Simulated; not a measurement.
**C₄H₇F: single points with varied inputs**

Aim: run C₄H₇F under a spread of inputs, and see what each costs and gives.

Computed with an electronic-structure code, Gaussian basis. Level: the settings change from run to run.

## Step 1: The molecule

The structure was relaxed beforehand with PBE0-D4 in a triple-zeta def2 set.

SMILES `CC1(F)CC1`, 12 atoms, charge 0, spin multiplicity 1.

Atoms are counted from 1 here; the program's logs count them from 0.

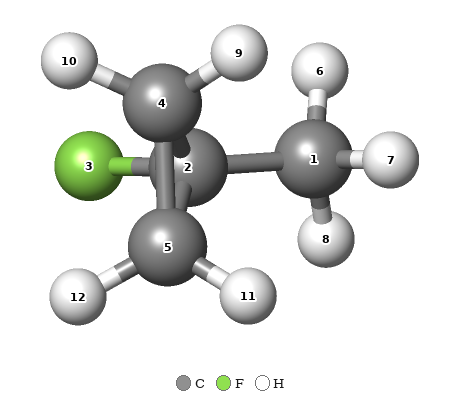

The structure; carbon grey, fluorine green, hydrogen white; atoms are numbered from 1 in the order of the file.

Coordinates:

```tsv
atom	x (Å)	y (Å)	z (Å)
C1	-1.2003	-0.2311	0.8277
C2	0.1889	-0.3252	0.2916
F3	0.9400	-1.2336	1.0013
C4	0.9371	0.8531	-0.2150
C5	0.4988	-0.2466	-1.1584
H6	-1.1867	0.0887	1.8721
H7	-1.7790	0.4934	0.2526
H8	-1.7009	-1.2001	0.7660
H9	0.4292	1.8091	-0.2521
H10	1.9916	0.8998	0.0248
H11	-0.3123	-0.0528	-1.8496
H12	1.2705	-0.9101	-1.5270
```

## Step 2: RPA/cc-pVTZ-DK

Set apart from the defaults: charge +1, multiplicity 2, coordinates scaled by 0.96, density fitting with cc-pVTZ-jkfit, finite nuclei.

in.yaml reads:

```yaml
crystal:
  periodic: [false, false, false]
  atoms:
    - {symbol: C, position_ang: [-1.152261, -0.221830, 0.794550]}
    - {symbol: C, position_ang: [0.181364, -0.312151, 0.279933]}
    - {symbol: F, position_ang: [0.902443, -1.184261, 0.961250]}
    - {symbol: C, position_ang: [0.899594, 0.818998, -0.206422]}
    - {symbol: C, position_ang: [0.478840, -0.236718, -1.112075]}
    - {symbol: H, position_ang: [-1.139274, 0.085163, 1.797263]}
    - {symbol: H, position_ang: [-1.707830, 0.473659, 0.242451]}
    - {symbol: H, position_ang: [-1.632862, -1.152080, 0.735358]}
    - {symbol: H, position_ang: [0.412054, 1.736750, -0.241969]}
    - {symbol: H, position_ang: [1.911916, 0.863846, 0.023854]}
    - {symbol: H, position_ang: [-0.299778, -0.050646, -1.775654]}
    - {symbol: H, position_ang: [1.219715, -0.873722, -1.465898]}
basis:
  gaussian: {orbitals: cc-pVTZ-DK, fitting: {mean_field: cc-pVTZ-jkfit}, nuclear_model: gaussian}
total_charge: 1
magnetization: {spin_polarized: true, initial_magnetization: 1}
hamiltonian: {xc: {name: HF}}
correlation: {method: rpa}
```

Command:

```
dft run in.yaml --threads 4 --pin off --events-out ev --progress --plain --max-ram 10444MiB
```

The program printed:

```text
Functional definition: HF
  name "HF"
  cite "Fock, Z. Phys. 61, 126 (1930) doi:10.1007/BF01340294"
  parent pbe
  exchange = exact_x
  correlation = 0
605 factors; integrals over basis functions are off by at most 8.2e-1 eV
mean field evaluation 1: about -6928.9576 eV, gradient 3.3e1 eV
mean field evaluation 2: about -6933.1217 eV, gradient 1.5e1 eV
mean field evaluation 4: about -6933.9106 eV, gradient 1.4e0 eV
mean field evaluation 8: about -6933.9391 eV, gradient 1.8e-6 eV
mean field evaluation 16: about -6933.8938 eV, gradient 2.0e0 eV
mean field evaluation 32: about -6933.8847 eV, gradient 6.7e-1 eV
mean field -6933.93907188 eV, -254.8175608989 hartree, gradient 1.8e-6 eV, S^2 0.759822; 4 other end points of the search recorded, 0 dependent functions left out
5 core orbitals not correlated: weight in the atoms' cores, before any rotation towards them, 1.000 or more for the frozen orbitals, at most 0.000 for the correlated occupied ones
reference -6933.93907188 eV, -254.8175608989 hartree; 15, 14 occupied and 228, 229 virtual orbitals, 605 factors
Total energy: -6963.36298397 eV, -255.8988697239 hartree
Relativity: scalar
```

Wall time 3.9 s (4 threads of AMD EPYC 9R45, shared host).

⟨S²⟩ 0.760.

## Step 3: r2SCAN50/def2-SVPD

Options: unrestricted orbitals, D3(BJ) with three-body dispersion, relativity set to none.

in.yaml reads:

```yaml
crystal:
  periodic: [false, false, false]
  atoms:
    - {symbol: C, position_ang: [-1.200271, -0.231073, 0.827656]}
    - {symbol: C, position_ang: [0.188921, -0.325157, 0.291597]}
    - {symbol: F, position_ang: [0.940044, -1.233605, 1.001302]}
    - {symbol: C, position_ang: [0.937077, 0.853122, -0.215023]}
    - {symbol: C, position_ang: [0.498792, -0.246581, -1.158411]}
    - {symbol: H, position_ang: [-1.186744, 0.088712, 1.872149]}
    - {symbol: H, position_ang: [-1.778990, 0.493395, 0.252553]}
    - {symbol: H, position_ang: [-1.700898, -1.200083, 0.765998]}
    - {symbol: H, position_ang: [0.429223, 1.809115, -0.252051]}
    - {symbol: H, position_ang: [1.991579, 0.899840, 0.024848]}
    - {symbol: H, position_ang: [-0.312269, -0.052756, -1.849640]}
    - {symbol: H, position_ang: [1.270537, -0.910127, -1.526977]}
basis:
  gaussian: {orbitals: def2-SVPD}
magnetization: {spin_polarized: true, initial_magnetization: 0}
hamiltonian: {xc: {name: r2SCAN50}, dispersion: d3bjatm, pseudopotentials: {relativity: none}}
```

The command is unchanged.

The program printed, shortened:

```text
Functional definition: r2SCAN50
  name "r2SCAN50"
  cite "Bursch, Neugebauer, Ehlert & Grimme, J. Chem. Phys. 156, 134105 (2022) doi:10.1063/5.0086040"
  cite "Furness, Kaplan, Ning, Perdew & Sun, J. Phys. Chem. Lett. 11, 8208 (2020) doi:10.1021/acs.jpclett.0c02405"
  cite "Furness, Kaplan, Ning, Perdew & Sun, J. Phys. Chem. Lett. 11, 9248 (2020) doi:10.1021/acs.jpclett.0c03077"
  parent r2scan
[...]
1436 factors; their error is unknown
[...]
mean field -6968.44601079 eV, -256.0856675141 hartree, gradient 1.0e-5 eV, S^2 0.000000; 0 other end points of the search recorded, 0 dependent functions left out
reference -6968.44602015 eV, -256.0856678582 hartree; 20, 20 occupied and 139, 139 virtual orbitals, 1436 factors
Total energy: -6968.51613913 eV, -256.0882446832 hartree
```

Run time: 1.9 s. Hardware: 4 threads of AMD EPYC 9R45, shared host; peak memory 0.54 GiB.

⟨S²⟩ 0.000.

## Step 4: wB97X-V/pcseg-2

Changes to in.yaml since step 3:

```diff
@@ -16,4 +16,4 @@
 basis:
-  gaussian: {orbitals: def2-SVPD}
-magnetization: {spin_polarized: true, initial_magnetization: 0}
-hamiltonian: {xc: {name: r2SCAN50}, dispersion: d3bjatm, pseudopotentials: {relativity: none}}
+  gaussian: {orbitals: pcseg-2}
+hamiltonian: {xc: {name: wB97X-V}}
+output: {forces: true}
```

Same command.

The program printed, shortened:

```text
Functional definition: wB97X-V
  name "wB97X-V"
  cite "Mardirossian & Head-Gordon, Phys. Chem. Chem. Phys. 16, 9904 (2014) doi:10.1039/C3CP54374A"
  cite "Becke, J. Chem. Phys. 107, 8554 (1997) doi:10.1063/1.475007"
  cite "Vydrov & Van Voorhis, J. Chem. Phys. 133, 244103 (2010) doi:10.1063/1.3521275"
[...]
      + integral(e_c_pw_opposite_spin*poly(b97_u_opposite, cos0, cos1)) + vv10(b, c)
1159 factors; their error is unknown
330 factors; integrals over basis functions are off by at most 6.1e-6 eV
[...]
mean field -6979.01843519 eV, -256.4741969445 hartree, gradient 7.9e-6 eV, S^2 0.000000; 0 other end points of the search recorded, 0 dependent functions left out
[...]
reference -6979.01843282 eV, -256.4741968574 hartree; 20, 20 occupied and 228, 228 virtual orbitals, 1159 factors
Total energy: -6979.01843282 eV, -256.4741968574 hartree
[...]
Atom 2 at     0.940044    -1.233605     1.001302 Å, force     0.174920    -0.209593     0.163345 eV/Å
Atom 3 at     0.937077     0.853122    -0.215023 Å, force     0.095317     0.179659     0.042988 eV/Å
Atom 4 at     0.498792    -0.246581    -1.158411 Å, force    -0.007957    -0.090991    -0.186750 eV/Å
Atom 5 at    -1.186744     0.088712     1.872149 Å, force     0.006030     0.001737     0.007329 eV/Å
Atom 6 at    -1.778990     0.493395     0.252553 Å, force    -0.001314     0.014786    -0.016674 eV/Å
Atom 7 at    -1.700898    -1.200083     0.765998 Å, force     0.001659    -0.009342    -0.002034 eV/Å
Atom 8 at     0.429223     1.809115    -0.252051 Å, force    -0.012713     0.010928     0.000474 eV/Å
Atom 9 at     1.991579     0.899840     0.024848 Å, force     0.013412    -0.002381     0.002382 eV/Å
Atom 10 at    -0.312269    -0.052756    -1.849640 Å, force    -0.016182     0.004918    -0.004150 eV/Å
Atom 11 at     1.270537    -0.910127    -1.526977 Å, force     0.010599    -0.007489    -0.003623 eV/Å
Dipole moment:    -0.213222     0.248185    -0.190149 e Å
```

Wall time 3.4 s (4 threads of AMD EPYC 9R45, shared host); peak memory 0.8 GiB.

Largest force 0.318 eV/Å, dipole 1.82 D.

## Step 5: B3LYP5/pcseg-2

Set apart from the defaults: density fitting with cc-pVTZ-jkfit, a grid of angular degree 11.

Changes to in.yaml since step 4:

```diff
@@ -16,4 +16,3 @@
 basis:
-  gaussian: {orbitals: pcseg-2}
-hamiltonian: {xc: {name: wB97X-V}}
-output: {forces: true}
+  gaussian: {orbitals: pcseg-2, fitting: {mean_field: cc-pVTZ-jkfit}, final_grid: {core_spheres: 5, valence_spheres: 4, degree: 11}}
+hamiltonian: {xc: {name: B3LYP5}}
```

Same command.

The program printed, shortened:

```text
Functional definition: B3LYP5
  name "B3LYP5"
  cite "Stephens, Devlin, Chabalowski & Frisch, J. Phys. Chem. 98, 11623 (1994) doi:10.1021/j100096a001"
  cite "Becke, Phys. Rev. A 38, 3098 (1988) doi:10.1103/PhysRevA.38.3098"
  cite "Lee, Yang & Parr, Phys. Rev. B 37, 785 (1988) doi:10.1103/PhysRevB.37.785"
  cite "Vosko, Wilk & Nusair, Can. J. Phys. 58, 1200 (1980) doi:10.1139/p80-159"
[...]
605 factors; integrals over basis functions are off by at most 7.8e-1 eV
[...]
mean field -6977.37226584 eV, -256.4137013370 hartree, gradient 1.4e-5 eV, S^2 0.000000; 0 other end points of the search recorded, 0 dependent functions left out
reference -6977.37256214 eV, -256.4137122258 hartree; 20, 20 occupied and 228, 228 virtual orbitals, 605 factors
Total energy: -6977.37256214 eV, -256.4137122258 hartree
```

It took 0.75 s on 4 threads of AMD EPYC 9R45, shared host.

## Step 6: r2SCAN50/def2-SVP

Options: density fitting with def2-universal-jkfit, finite nuclei.

Changes to in.yaml since step 5:

```diff
@@ -16,3 +16,4 @@
 basis:
-  gaussian: {orbitals: pcseg-2, fitting: {mean_field: cc-pVTZ-jkfit}, final_grid: {core_spheres: 5, valence_spheres: 4, degree: 11}}
-hamiltonian: {xc: {name: B3LYP5}}
+  gaussian: {orbitals: def2-SVP, fitting: {mean_field: def2-universal-jkfit}, nuclear_model: gaussian}
+hamiltonian: {xc: {name: r2SCAN50}}
+output: {forces: true}
```

Same command.

The program printed, shortened:

```text
Functional definition: r2SCAN50
  name "r2SCAN50"
  cite "Bursch, Neugebauer, Ehlert & Grimme, J. Chem. Phys. 156, 134105 (2022) doi:10.1063/5.0086040"
  cite "Furness, Kaplan, Ning, Perdew & Sun, J. Phys. Chem. Lett. 11, 8208 (2020) doi:10.1021/acs.jpclett.0c02405"
  cite "Furness, Kaplan, Ning, Perdew & Sun, J. Phys. Chem. Lett. 11, 9248 (2020) doi:10.1021/acs.jpclett.0c03077"
  parent r2scan
[...]
503 factors; integrals over basis functions are off by at most 2.4e-1 eV
[...]
mean field -6968.04912047 eV, -256.0710820640 hartree, gradient 3.1e-5 eV, S^2 0.000000; 0 other end points of the search recorded, 0 dependent functions left out
[...]
reference -6968.04912565 eV, -256.0710822544 hartree; 20, 20 occupied and 85, 85 virtual orbitals, 503 factors
Total energy: -6968.04912565 eV, -256.0710822544 hartree
[...]
Atom 2 at     0.940044    -1.233605     1.001302 Å, force    -0.450541     0.568330    -0.452658 eV/Å
Atom 3 at     0.937077     0.853122    -0.215023 Å, force    -0.243474    -0.453685    -0.090194 eV/Å
Atom 4 at     0.498792    -0.246581    -1.158411 Å, force     0.024742     0.207226     0.479272 eV/Å
Atom 5 at    -1.186744     0.088712     1.872149 Å, force     0.019354    -0.026424    -0.045603 eV/Å
Atom 6 at    -1.778990     0.493395     0.252553 Å, force     0.031373    -0.037135     0.028616 eV/Å
Atom 7 at    -1.700898    -1.200083     0.765998 Å, force     0.043702     0.034532     0.006872 eV/Å
Atom 8 at     0.429223     1.809115    -0.252051 Å, force    -0.023427     0.032282    -0.008089 eV/Å
Atom 9 at     1.991579     0.899840     0.024848 Å, force     0.033180    -0.022857     0.028840 eV/Å
Atom 10 at    -0.312269    -0.052756    -1.849640 Å, force    -0.031118     0.016007    -0.021616 eV/Å
Atom 11 at     1.270537    -0.910127    -1.526977 Å, force     0.025995    -0.038532     0.013852 eV/Å
Dipole moment:    -0.225501     0.246600    -0.182595 e Å
```

Run time: 0.7 s. Hardware: 4 threads of AMD EPYC 9R45, shared host.

Largest force 0.855 eV/Å, dipole 1.83 D.

(Continued in part 2 of 2.)
